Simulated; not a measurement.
# Ionisation of Si: one atom, several choices of relativity

How much does the choice of relativity matter for taking an electron from Si? Both Si ([Ne] 3s2 3p2) and Si⁺ ([Ne] 3s2 3p1) are run for each choice.

The numbers are computed with a radial shooting solver on a logarithmic mesh, Libxc functionals (Kohn-Sham, PBE, spin-unpolarised, spherical densities), except any that are marked as measured or tabulated.

## 1. Starting point

- element: silicon (Z = 14)
- charge: 0
- electrons: 14
- configuration: [Ne] 3s2 3p2
- ion: Si⁺, [Ne] 3s2 3p1
- choices: non-relativistic; scalar-relativistic; Dirac, 2j+1 shares; Dirac, low j first; scalar-relativistic, finite nucleus; Dirac, 2j+1 shares, finite nucleus; Dirac, c × 100; Dirac, c × 1.5; Dirac, c × 10

## 2. non-relativistic: Si

Settings of this run:

```text
Z 14
configuration [Ne] 3s2 3p2 4s0 3d0
relativity non-relativistic
functional pbe,pbe
spin unpolarised
nucleus point
```

## 3. non-relativistic: Si⁺

Settings of this run:

```text
Z 14
configuration [Ne] 3s2 3p1
relativity non-relativistic
functional pbe,pbe
spin unpolarised
nucleus point
```

## 4. scalar-relativistic: Si

Settings of this run:

```text
Z 14
configuration [Ne] 3s2 3p2 4s0 3d0
relativity scalar-relativistic
functional pbe,pbe
spin unpolarised
nucleus point
c 137.035999084
```

## 5. scalar-relativistic: Si⁺

Settings of this run:

```text
Z 14
configuration [Ne] 3s2 3p1
relativity scalar-relativistic
functional pbe,pbe
spin unpolarised
nucleus point
c 137.035999084
```

## 6. Dirac, 2j+1 shares: Si

Settings of this run:

```text
Z 14
configuration [Ne] 3s2 3p2 4s0 3d0
relativity Dirac
functional pbe,pbe
spin unpolarised
j_filling average
nucleus point
c 137.035999084
```

## 7. Dirac, 2j+1 shares: Si⁺

Input: that of step 6 with these lines changed.

```diff
@@ -1,3 +1,3 @@
 Z 14
-configuration [Ne] 3s2 3p2 4s0 3d0
+configuration [Ne] 3s2 3p1
 relativity Dirac
```

## 8. Dirac, low j first: Si

Settings of this run:

```text
Z 14
configuration [Ne] 3s2 3p2 4s0 3d0
relativity Dirac
functional pbe,pbe
spin unpolarised
j_filling energy
nucleus point
c 137.035999084
```

## 9. Dirac, low j first: Si⁺

Input: that of step 8 with these lines changed.

```diff
@@ -1,3 +1,3 @@
 Z 14
-configuration [Ne] 3s2 3p2 4s0 3d0
+configuration [Ne] 3s2 3p1
 relativity Dirac
```

## 10. scalar-relativistic, finite nucleus: Si

Settings of this run:

```text
Z 14
configuration [Ne] 3s2 3p2 4s0 3d0
relativity scalar-relativistic
functional pbe,pbe
spin unpolarised
nucleus finite rms 3.1224 fm
c 137.035999084
```

## 11. scalar-relativistic, finite nucleus: Si⁺

Settings of this run:

```text
Z 14
configuration [Ne] 3s2 3p1
relativity scalar-relativistic
functional pbe,pbe
spin unpolarised
nucleus finite rms 3.1224 fm
c 137.035999084
```

## 12. Dirac, 2j+1 shares, finite nucleus: Si

Settings of this run:

```text
Z 14
configuration [Ne] 3s2 3p2 4s0 3d0
relativity Dirac
functional pbe,pbe
spin unpolarised
j_filling average
nucleus finite rms 3.1224 fm
c 137.035999084
```

## 13. Dirac, 2j+1 shares, finite nucleus: Si⁺

Input: that of step 12 with these lines changed.

```diff
@@ -1,3 +1,3 @@
 Z 14
-configuration [Ne] 3s2 3p2 4s0 3d0
+configuration [Ne] 3s2 3p1
 relativity Dirac
```

## 14. Dirac, c × 100: Si

Settings of this run:

```text
Z 14
configuration [Ne] 3s2 3p2 4s0 3d0
relativity Dirac
functional pbe,pbe
spin unpolarised
j_filling average
nucleus point
c 13703.59991
```

## 15. Dirac, c × 100: Si⁺

Input: that of step 14 with these lines changed.

```diff
@@ -1,3 +1,3 @@
 Z 14
-configuration [Ne] 3s2 3p2 4s0 3d0
+configuration [Ne] 3s2 3p1
 relativity Dirac
```

## 16. Dirac, c × 1.5: Si

Settings of this run:

```text
Z 14
configuration [Ne] 3s2 3p2 4s0 3d0
relativity Dirac
functional pbe,pbe
spin unpolarised
j_filling average
nucleus point
c 205.554
```

## 17. Dirac, c × 1.5: Si⁺

Settings of this run:

```text
Z 14
configuration [Ne] 3s2 3p1
relativity Dirac
functional pbe,pbe
spin unpolarised
j_filling average
nucleus point
c 205.554
```

## 18. Dirac, c × 10: Si

Settings of this run:

```text
Z 14
configuration [Ne] 3s2 3p2 4s0 3d0
relativity Dirac
functional pbe,pbe
spin unpolarised
j_filling average
nucleus point
c 1370.35999
```

## 19. Dirac, c × 10: Si⁺

Input: that of step 18 with these lines changed.

```diff
@@ -1,3 +1,3 @@
 Z 14
-configuration [Ne] 3s2 3p2 4s0 3d0
+configuration [Ne] 3s2 3p1
 relativity Dirac
```

What does the calculation give? Wanted: for each run, relativity; E(Si); Δ-SCF; −ε(HOMO); <r> HOMO; error.

The runs gave:

| relativity | E(Si) (hartree) | Δ-SCF (eV) | −ε(HOMO) (eV) | <r> HOMO (bohr) | error (eV) |
| --- | --- | --- | --- | --- | --- |
| non-relativistic | -289.20275 | 7.751 | 4.090 | 2.794 | -0.40 |
| scalar-relativistic | -289.83684 | 7.740 | 4.081 | 2.795 | -0.41 |
| Dirac, 2j+1 shares | -289.83722 | 7.740 | 4.071 | 2.798 | -0.41 |
| Dirac, low j first | -289.83876 | 7.755 | 4.090 | 2.791 | -0.40 |
| scalar-relativistic, finite nucleus | -289.83665 | 7.740 | 4.081 | 2.795 | -0.41 |
| Dirac, 2j+1 shares, finite nucleus | -289.83702 | 7.740 | 4.071 | 2.798 | -0.41 |
| Dirac, c × 100 | -289.20282 | 7.751 | 4.090 | 2.794 | -0.40 |
| Dirac, c × 1.5 | -289.48393 | 7.746 | 4.082 | 2.796 | -0.41 |
| Dirac, c × 10 | -289.20907 | 7.751 | 4.090 | 2.794 | -0.40 |

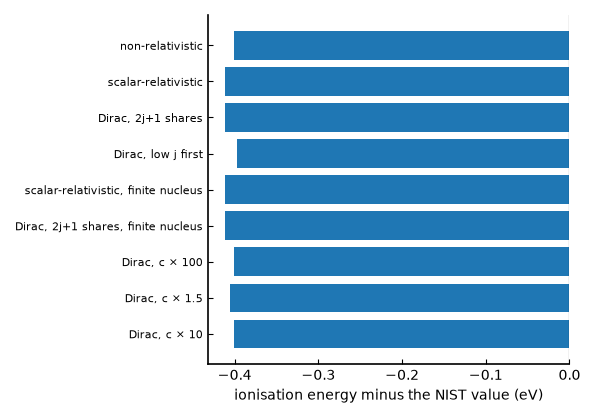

Each choice against the tabulated value.

In words: The NIST Atomic Spectra Database lists 8.152 eV (measured). Nearest is Dirac, low j first (-0.40 eV off), farthest scalar-relativistic (-0.41 eV). Runs with a scaled speed of light are not ranked. The ionisation energies span 0.01 eV, the total energies of Si 17.3 eV (scaled speeds of light included): most of the change in the total cancels in the difference. From the non-relativistic level to Dirac, 2j+1 shares, finite nucleus the 1s level goes from -1781.2 to -1785.8 eV and the ionisation energy moves by -0.01 eV. Levels marked c × scale the speed of light and are no model of nature. Spin polarisation and multiplet splitting of open shells are left out at every level.

**Sources of the measured values.**

From NIST Atomic Spectra Database: ionisation energy of Si 8.15168 eV.

Timing: 18 timed runs behind this took 0.05 to 0.12 s of wall time each (median 0.08 s), on one thread (processor not recorded).
